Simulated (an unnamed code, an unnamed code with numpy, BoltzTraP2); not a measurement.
# AgI: polar coupling, polarons and model mobilities

Wanted: Fröhlich constants, polaron energies and a first estimate of mobilities in AgI. The cell was relaxed beforehand at this level; its volume lies 12.6 % under that of the starting entry.

Calculated with the unnamed code; DFT LDA, scalar-relativistic, plane waves, PAW.

### Step 1. The starting structure

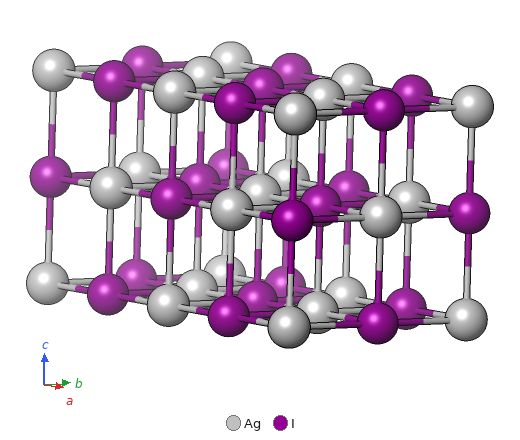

The cell as given, from a free direction (silver light grey, iodine purple). 2×1×1 cells are drawn. This picture shows the conventional cell, with its axes. Some periodic images of atoms are drawn too.

Structure file:

```cif
data_structure
_symmetry_space_group_name_H-M 'Fm-3m'
_symmetry_Int_Tables_number 225
_cell_length_a 5.9000
_cell_length_b 5.9000
_cell_length_c 5.9000
_cell_angle_alpha 90.000
_cell_angle_beta 90.000
_cell_angle_gamma 90.000
_cell_volume 205.38
loop_
_atom_site_label
_atom_site_type_symbol
_atom_site_symmetry_multiplicity
_atom_site_Wyckoff_symbol
_atom_site_fract_x
_atom_site_fract_y
_atom_site_fract_z
_atom_site_occupancy
Ag1 Ag 4 a 0.00000 0.00000 0.00000 1
I1 I 4 b 0.50000 0.00000 0.00000 1
```

### Step 2. Tight relaxation

The runs that follow take small differences, which need a base closer to rest than an ordinary relaxation gives.

The input, input.yaml:

```yaml
crystal:
  lattice:
    - [0.0, 2.9500071592, 2.9500071592]
    - [2.9500071592, 0.0, 2.9500071592]
    - [2.9500071592, 2.9500071592, 0.0]
  atoms:
    - { symbol: Ag, position: [0.0, 0.0, 0.0] }
    - { symbol: I, position: [0.5, 0.5, 0.5] }
kpoints:
  mp_grid: { grid: [10, 10, 10] }
hamiltonian:
  xc: lda
scf:
  occupations: { method: gaussian, width: 0.01 }
output:
  forces: true
  stress: true
  eigenvalues: true
relax:
  adjacent_minimum: "off"
  f_tol: 0.001
  max_steps: 60
  cell: { stress_tol: 0.01 }
```

On the command line:

```console
$ dft run input.yaml --threads 2 --pin off --max-ram 5120MiB --backend cpu --events-out ev --progress --plain --runs-dir out
```

Numbers of over 12 decimals in the logs are rounded to 6 here.

What it wrote:

```text
Engine: dft, x86_64-unknown-linux-gnu
Pseudopotentials: kind: paw
Pseudopotential: Ag, paw, valence charge 19, recommended cutoff 420 eV (normal), Ag.paw
Pseudopotential: I, paw, valence charge 17, recommended cutoff 420 eV (normal), I.paw
Functional definition: SPW92
  exchange = slater_x
  correlation = pw_c
Crystal: 2 atoms, lattice volume = 51.345 Å³
Basis set: ecut = 420 eV, 965 PW (Γ)
[...]
--- Relaxed structure (2 steps of the walk, 2 accepted, 1 SCFs on fresh bases) ---
  F+E_penalty+E_count = -14814.23635203 eV   max|allowed force component| = 4.010e-30 eV/Å   (the final SCF, on the basis selected at the relaxed cell)
  cell:  # Å, volume = 51.3200 Å³
    - [0, 2.949527, 2.949527]
    - [2.949527, 0, 2.949527]
    - [2.949527, 2.949527, 0]
  atoms:
    - { symbol: Ag, position: [0, 0, 0] }
    - { symbol: I, position: [0.5, 0.5, 0.5] }
[key lines of the parts left out:]
SCF converged after 5 iterations
Free energy (F): -14814.236352 eV
Fermi energy:    11.027506 eV
P = ⅓ Tr σ = 0.0098 GPa (0.098 kbar)
```

Elapsed: 4.3 s, on 2 threads of Intel Xeon Platinum 8259CL at 2.50GHz (Skylake/Cascade Lake), shared host; peak memory 0.43 GiB; 8 s of CPU time.

Little changed from the start: no atom moved by 0.005 Å and no cell edge by 0.1 %.

Numbers from this step:

```yaml
free_energy: -14814.2364 eV
pressure: 0.009801 GPa
energy_per_atom: -7407.1182 eV
volume_per_atom: 25.66 Å³
vbm_k: 0, 0, -0.5
cbm_k: 0, -0.5, -0.5
gap_on_the_ground_state_mesh: 0.1561 eV
direct_gap_on_the_ground_state_mesh: 2.547 eV
```

### Step 3. Curvature at the band edges

The curvature is taken from levels at small steps around each extremum, in 13 directions and at two step lengths.

The input, input.yaml:

```yaml
crystal:
  lattice:
    - [0.0, 2.9495266963, 2.9495266963]
    - [2.9495266963, 0.0, 2.9495266963]
    - [2.9495266963, 2.9495266963, 0.0]
  atoms:
    - { symbol: Ag, position: [0.0, 0.0, 0.0] }
    - { symbol: I, position: [0.5, 0.5, 0.5] }
kpoints:
  mp_grid: { grid: [10, 10, 10] }
hamiltonian:
  xc: lda
scf:
  occupations: { method: gaussian, width: 0.01 }
  n_extra_bands: 8
output:
  eigenvalues: true
  eigenstates:
    kpoints:
      - [0.0, -0.5, -0.5]
      - [0.0, -0.496244546, -0.496244546]
      - [0.003755454, -0.5, -0.496244546]
      - [0.003755454, -0.496244546, -0.5]
      - [0.002655507, -0.497344493, -0.494688986]
      - [-0.002655507, -0.497344493, -0.5]
      - [0.002655507, -0.494688986, -0.497344493]
      - [-0.002655507, -0.5, -0.497344493]
      [... 151 more points cut here ...]
checkpoint:
  read: start.run
  write: ck
  compress: false
  write_wavefunctions: false
  write_every: 100000
```

What it wrote:

```text
[...]
Crystal: 2 atoms, lattice volume = 51.320 Å³
Basis set: ecut = 420 eV, 965 PW (Γ)
Bands: 26, of which v1, the nominal top of the filled ones, is band 18 counted from 1 (17 counted from 0)
Symmetry: 48 space group operations
[...]
k-points: 47 of 1000
[...]
--- Band table (eV; the first three rows and the last of 47) ---
  k-point 0: bands = [... 14 lower, 7.2011, 9.2895, 9.2895, 9.2895, 11.8363, 19.0636, 19.0636, 19.0636, ... 4 higher]
  k-point 1: bands = [... 14 lower, 7.2226, 8.7099, 9.4885, 9.4885, 12.5291, 18.0575, 18.8486, 18.8486, ... 4 higher]
  k-point 2: bands = [... 14 lower, 7.2913, 8.0371, 9.9350, 9.9350, 13.6149, 17.1346, 17.8887, 17.8887, ... 4 higher]
  k-point 46: bands = [... 14 lower, 7.7348, 7.8206, 7.9592, 8.4949, 13.5906, 17.2501, 17.2632, 18.4930, ... 4 higher]
[key lines of the parts left out:]
SCF converged after 2 iterations
Free energy (F): -14814.236352 eV
Fermi energy:    11.027508 eV
```

The job ended after 3.9 s (2 threads; peak memory 0.43 GiB; 7.4 s of CPU time).

This step gave:

- gap: 0.1561 eV
- least direct gap at the extrema: 2.547 eV

Principal masses from central differences at 0.008 and 0.03 1/Å; none where several bands meet, where no mass tensor could be fitted or where the gap at the point is too small for a parabola. Band extrema:

```
      band  point  k1    k2    k3  valleys in the zone  degeneracy  E - E_VBM (eV)  direct gap there (eV)  m1 (m_e)  m2 (m_e)  m3 (m_e)  DOS mass of one valley (m_e)  conductivity mass (m_e)  non-parabolicity (1/eV)
conduction      X   0  -0.5  -0.5                    3           1          0.1561                  3.148       0.2       0.2      0.45                         0.262                    0.246                        -
conduction      Γ   0     0     0                    1           1          0.8871                  2.547     0.144     0.144     0.144                         0.144                    0.144                        -
   valence      L   0     0  -0.5                    4           2               0                  2.887         -         -         -                             -                        -                        -
```

The refined gap is 0.156 eV, within a few meV of the value on the ground-state mesh. Spin–orbit coupling is left out, and with these heavy atoms it can move the edges and change the masses.

### Step 4. Deformation potentials

Levels of different cells share no zero. Differences between bands need none; single edges are taken against the potential at the nuclei and a deep semicore band.

This step: DFT LDA, scalar-relativistic, plane waves, PAW (unnamed code with numpy post-processing).

Numbers from this step:

```
bulk modulus                            : 56 GPa
conduction volume potential             : -1.766 eV, from the deepest semicore band
valence volume potential                : -4.653 eV, from the deepest semicore band
C11                                     : 89.7 GPa
C12                                     : 39.1 GPa
C44                                     : 12.4 GPa
Ξu of the X valleys                     : 3.849 eV, Herring-Vogt Xi_u of that conduction valley
effective acoustic potentials           : 3.66 eV, electrons, as the scattering model takes them: the volume part, with a shear part where a uniaxial potential or b and d were obtained; below cubic symmetry the r.m.s. over the strain directions that were run, each counted once
volume deformation potential of the gap : 2.888 eV, dE_gap/dlnV
pressure coefficient of the gap         : -51.6 meV/GPa
```

Central differences at +-0.005; hydro per unit volume strain; trig: xy = yz = xz; mean over a degenerate set; potential at the nuclei: smooth potential under a Gaussian of 0.2 Å, mean over atoms; neither reference gives absolute potentials. Deformation, by row:

```csv
strain,band,point,kx (Å⁻¹),ky (Å⁻¹),kz (Å⁻¹),"dE/d(strain), from the electrostatic potential at the nuclei (eV)",the same from the deepest semicore band (eV),lowest branch less the mean (eV),highest branch less the mean (eV)
hydro,conduction,X,-1.065,0,0,-1.347,-1.766,-,-
hydro,valence,L,-0.533,0.533,-0.533,-4.235,-4.653,0,0
zz,conduction,X,-1.065,0,0,-2.632,-3.051,-,-
zz,conduction,X,0,0,-1.065,1.217,0.798,-,-
zz,valence,L,-0.533,0.533,-0.533,-4.236,-4.655,-3.462,3.462
trig,conduction,X,-1.065,0,0,0.001,0.001,-,-
trig,valence,L,-0.533,0.533,-0.533,-0.816,-0.816,-0.769,0.769
trig,valence,L,-0.533,-0.533,-0.533,2.45,2.45,0,0
```

One per cent more volume, by uniform scaling, moves the gap of 0.16 eV by +29 meV.

### Step 5. Linear response at Γ

Polar scattering is set by the two dielectric constants and the longitudinal optical modes, which linear response at the zone centre gives.

This step: DFT LDA, scalar-relativistic, plane waves, PAW (unnamed code).

input.yaml, the sections that differ from step 3:

```yaml
scf:
  occupations: { method: fixed }
output:
  eigenvalues: true
phonons:
  method: dfpt
  dielectric: true
  rigid_motions: translations
# crystal, kpoints, hamiltonian: as in step 3
# checkpoint: removed
```

What it wrote:

```text
[...]
Crystal: 2 atoms, lattice volume = 51.320 Å³
Basis set: ecut = 420 eV, 965 PW (Γ), exchange–correlation on 60×60×60 points (8 copies of the dense FFT grid, shifted against one another)
Bands: 22, of which v1, the nominal top of the filled ones, is band 18 counted from 1 (17 counted from 0)
[... 1 set-up line as in the run before ...]
k-points: 102 of 1000 (irreducible under 8 space group operations, time reversal used)
[...]
optical modes at Γ + LO–TO along q̂ = [1.0000, 0.0000, 0.0000]:
      ω (cm⁻¹)  modes    IR ((D/Å)²/amu)
[...]
optical modes at Γ + LO–TO along q̂ = [0.0000, 1.0000, 0.0000]:
      ω (cm⁻¹)  modes    IR ((D/Å)²/amu)
         74.53      2             2.1733
        103.50      1             1.0867
  optical modes at Γ + LO–TO along q̂ = [0.0000, 0.0000, 1.0000]:
      ω (cm⁻¹)  modes    IR ((D/Å)²/amu)
         74.53      2             2.1733
        103.50      1             1.0867
[key lines of the parts left out:]
SCF converged after 8 iterations
Free energy (F): -14814.236352 eV
Fermi energy:    10.949126 eV
```

Elapsed: 58 s, on 2 threads; peak memory 0.76 GiB; 1.9 min of CPU time.

This step gave:

```
Γ frequencies : 0, 0, 0, 74.53, 74.53, 74.53 cm⁻¹ (negative: imaginary), no LO-TO term
point group   : m-3m
```

ε∞:

```
8.76 0.00 0.00
0.00 8.76 0.00
0.00 0.00 8.76
```

ε₀ (ions relaxed, fixed cell):

```
16.89  0.00  0.00
 0.00 16.89  0.00
 0.00  0.00 16.89
```

Born charge (rows field, columns displacement) (e), principal values of the symmetric part by kind of site:

```csv
atom,atoms with these values,low,middle,high,mean
Ag1,1,1.66,1.66,1.66,1.66
I2,1,-1.66,-1.66,-1.66,-1.66
```

In full for Ag1:

```
1.66 0.00 0.00
0.00 1.66 0.00
0.00 0.00 1.66
```

Transverse modes. Infrared lines, with heights relative to the strongest:

```
position (cm⁻¹)  label  IR intensity ((D/A)^2/amu), degenerate modes summed, relative
             74    T1u                                                            100
```

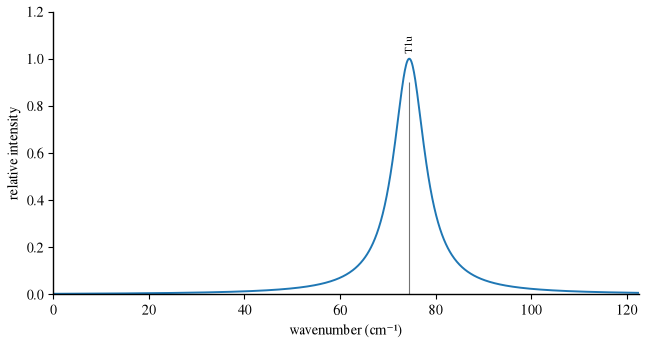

The infrared spectrum, broadened with Lorentzians of width 8 cm⁻¹; bars mark the lines.

No LO-TO term; unit eigenvectors of the mass-weighted matrix. Modes at Γ, with each element's share of the kinetic energy:

| mode | frequency (cm⁻¹) | symmetry | Ag % | I % |
| --- | --- | --- | --- | --- |
| 1 | 0.0 | T1u | 46 | 54 |
| 2 | 0.0 | T1u | 46 | 54 |
| 3 | 0.0 | T1u | 46 | 54 |
| 4 | 74.5 | T1u | 54 | 46 |
| 5 | 74.5 | T1u | 54 | 46 |
| 6 | 74.5 | T1u | 54 | 46 |

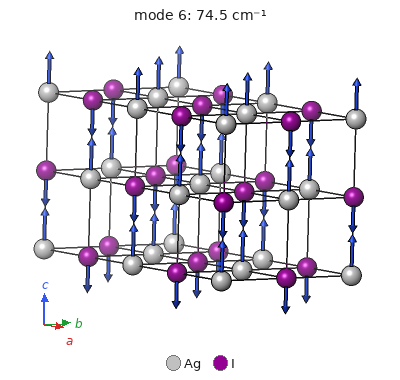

Displacement patterns of mode 6 at Γ; arrows are exaggerated. 2×1×1 conventional cells are drawn. Some periodic images of atoms are drawn too.

The ions raise the dielectric constant from 8.76 to 16.9, as means over the axes. At Γ itself the modes leave out the LO-TO term; with it the longitudinal polar modes lie above their transverse partners.

### Step 6. Models fed with these numbers

The masses and dielectric data now enter closed formulas: Feynman's polaron for polar coupling, and, with the potentials and the stiffness, relaxation times for acoustic, polar and impurity scattering.

This step: DFT LDA, scalar-relativistic, plane waves, PAW (unnamed code with numpy post-processing).

Numbers from this step:

```yaml
electron_hydrogenic_level: 11.7 meV, effective-mass donor or acceptor, conductivity mass and static constant
electron_bohr_radius: 36.4 Å
hole_hydrogenic_level: 17.9 meV, effective-mass donor or acceptor, conductivity mass and static constant
hole_bohr_radius: 23.8 Å
froehlich_estimate_of_the_gap_shift: -33.7 meV, zero-point, weak-coupling estimate
wannier_exciton_binding: 26.3, 7.08 meV, with eps_inf and with eps_static
```

Parabolic valleys; elastic rates added, polar scattering with in-scattering (Rode's ladder). Electrons at 300 K, model:

```
n = N_ionised (cm^-3)  mobility (cm²/Vs)  |S| (uV/K)  conductivity (S/cm)  power factor (uW/cm K²)
              1.00e15                208        1036               0.0334                   0.0358
              1.00e16                208         838                0.333                    0.234
              1.00e17                204         641                 3.27                     1.34
              1.00e18                192         448                 30.8                      6.2
              1.00e19                181         256                  289                       19
              1.00e20                187          93                 2990                       26
```

Isotropic Froehlich model, one effective LO mode; binding, v, w, mass and radius near 0 K, while the mobility takes v and w at 300 K. Polarons, by row:

```csv
carrier,Froehlich alpha,alpha hw (meV),Feynman binding energy (meV),v,w,model mass v²/w² (band masses),radius (Å),Hellwarth mobility at 300 K (cm²/Vs)
electron,0.916,11.8,12,3.05,2.83,1.16,89.3,180
hole,1.71,21.9,22.5,3.15,2.71,1.35,34.6,56.7
```

300 K, model. Mobility, electron, mobility against carriers:

| carriers (cm^-3) | mobility, electron, mobility (cm²/Vs) |
| --- | --- |
| 1.0e15 | 208 |
| 1.0e16 | 208 |
| 1.0e17 | 204 |
| 1.0e18 | 192 |
| 1.0e19 | 181 |
| 1.0e20 | 187 |

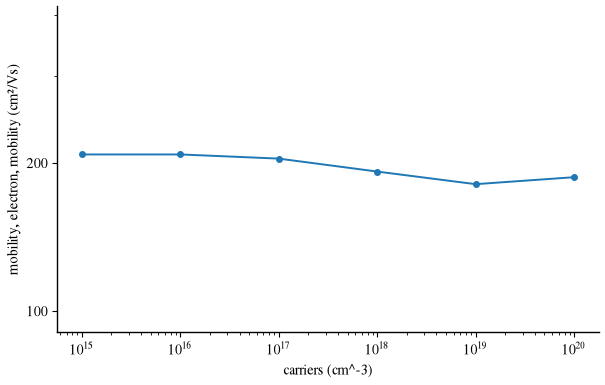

Mobility, electron, mobility, plotted against carriers.

Models at n = N_ionised = 1e16 cm^-3; no intervalley or optical deformation scattering. Electron mobility against temperature; values in cm²/Vs:

| temperature (K) | Hellwarth polaron | acoustic | polar optical | impurity | total |
| --- | --- | --- | --- | --- | --- |
| 100 | 418 | 57000 | 649 | 35800 | 596 |
| 150 | 285 | 31000 | 366 | 57200 | 353 |
| 200 | 231 | 20200 | 281 | 80600 | 273 |
| 300 | 180 | 11000 | 214 | 1.3e5 | 208 |
| 400 | 154 | 7130 | 183 | 1.9e5 | 176 |
| 500 | 137 | 5100 | 163 | 2.5e5 | 156 |
| 700 | 116 | 3080 | 138 | 3.9e5 | 129 |

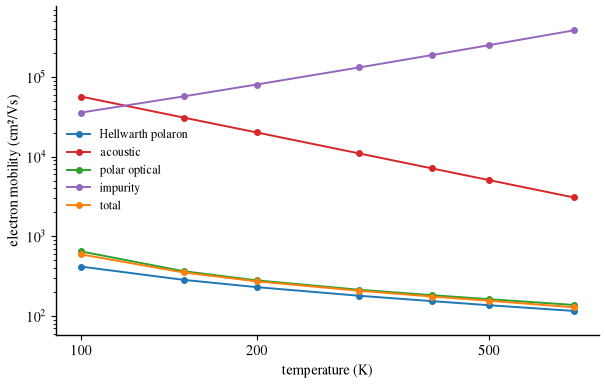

Electron mobility against temperature.

Models at n = N_ionised = 1e16 cm^-3; no intervalley or optical deformation scattering. Hole mobility, Hellwarth polaron against temperature:

```
temperature (K)  hole mobility, Hellwarth polaron (cm²/Vs)
            100                                        124
            150                                       86.5
            200                                       71.2
            300                                       56.7
            400                                       49.1
            500                                       44.2
            700                                       37.9
```

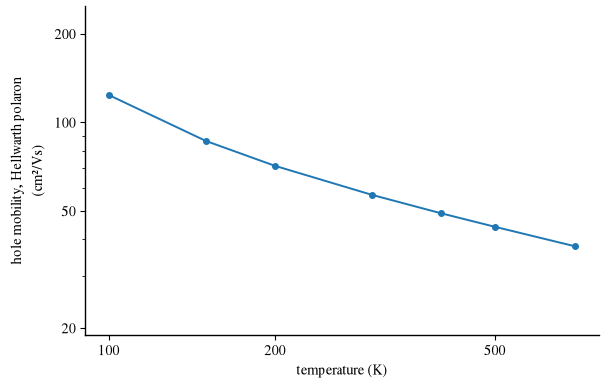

Hole mobility, Hellwarth polaron, plotted against temperature.

Formulas: α = (e²/4πε₀ħ)(1/ε∞ − 1/ε₀)√(m/2ħω) with the density-of-states mass of one valley; Feynman's variational v and w at temperature (Ōsaka), with Hellwarth's mobility on the conductivity mass; acoustic rate ∝ D² kT g(E)/C; Brooks–Herring impurities; elastic rates added at each energy, and the polar term solved with its in-scattering on Rode's ladder of energies E ± ħω; hydrogenic level 13.6 eV · m/ε₀² on the conductivity mass. The relaxation-time rows were computed again from the same inputs, since a first pass had left out the in-scattering and read low.

The models took:

| Item | Value |
| --- | --- |
| masses from | DFT LDA, scalar-relativistic, plane waves, PAW  |
| coupling from | DFT LDA, scalar-relativistic, plane waves, PAW  |
| ε∞ | 8.758  |
| ε static | 16.89  |
| LO energy | 12.83 meV, effective (Hellwarth-Biaggio B) |
| longitudinal modulus | 79.4 GPa |
| potential reference | deepest semicore band  |
| electron DOS mass | 0.262 m_e, one valley and band |
| electron conductivity mass | 0.246 m_e |
| electron valleys or bands | 3  |
| electron deformation potential | 3.66 eV (0.5 at least) |
| hole DOS mass | 0.91 m_e, one valley and band |
| hole conductivity mass | 0.375 m_e |
| hole valleys or bands | 8  |

### Step 7. What came out

* electron polaron: α = 0.916, binding 12 meV, Hellwarth mobility (polar modes) 180 cm²/Vs at 300 K
* hole polaron: α = 1.71, binding 22.5 meV, Hellwarth mobility (polar modes) 56.7 cm²/Vs at 300 K
* electron mobility, model, 300 K, 1e17 cm⁻³: 204 cm²/Vs
* electron hydrogenic level: 11.7 meV, effective-mass donor or acceptor, conductivity mass and static constant
* electron bohr radius: 36.4 Å
* hole hydrogenic level: 17.9 meV, effective-mass donor or acceptor, conductivity mass and static constant
* hole bohr radius: 23.8 Å
* Fröhlich estimate of the gap shift: -33.7 meV, zero-point, weak-coupling estimate
* Wannier exciton binding: 26.3, 7.08 meV, with eps_inf and with eps_static

**Reading.** The relaxation-time mobilities include in-scattering, computed again from the inputs after a first pass without it. The electron couples weakly to the polar modes (α under 1), and a band picture holds. The hole couples with intermediate strength, and forms a large polaron of raised mass. No relaxation-time mobility is given for the hole: the model takes no shear part into its acoustic potential for this edge. The continuum model cannot tell whether a carrier traps itself on a few atoms, as holes do in many halides and oxides. With so small a gap the lightly doped rows ignore the carriers excited across it. Two models stand side by side: the polaron model dresses the carrier and counts polar modes alone, while the relaxation-time model keeps the bare mass and adds acoustic and impurity scattering, so their mobilities need not agree. Hellwarth's formula also reads low where kT is well under the phonon energy, by about 3kT/2ħω. For electrons at 300 K and 1e16 cm⁻³ the polar optical scattering limits the model's mobility. These are closed-form models on parabolic, isotropic bands, good for trends. They leave out intervalley, optical deformation and piezoelectric scattering, so where polar coupling is weak the mobilities can be several times too high, for holes up to ten times. Semilocal functionals usually give gaps that are too small, and light masses that are too light along with them. Spin–orbit coupling is left out, which can shift and split bands of the heavier elements.

[Launcher and loader lines and one remark on files are left out of these logs.]

[Logs are printed without paths, hosts, clocks, repeated set-up lines and the standing remarks that a program may print on its own settings, such as how far it seeks lower states.]

[Hosts, paths, dates, database ids (printed as entryN), source tags and the programs' standing remarks are cut or masked in the printed files.]
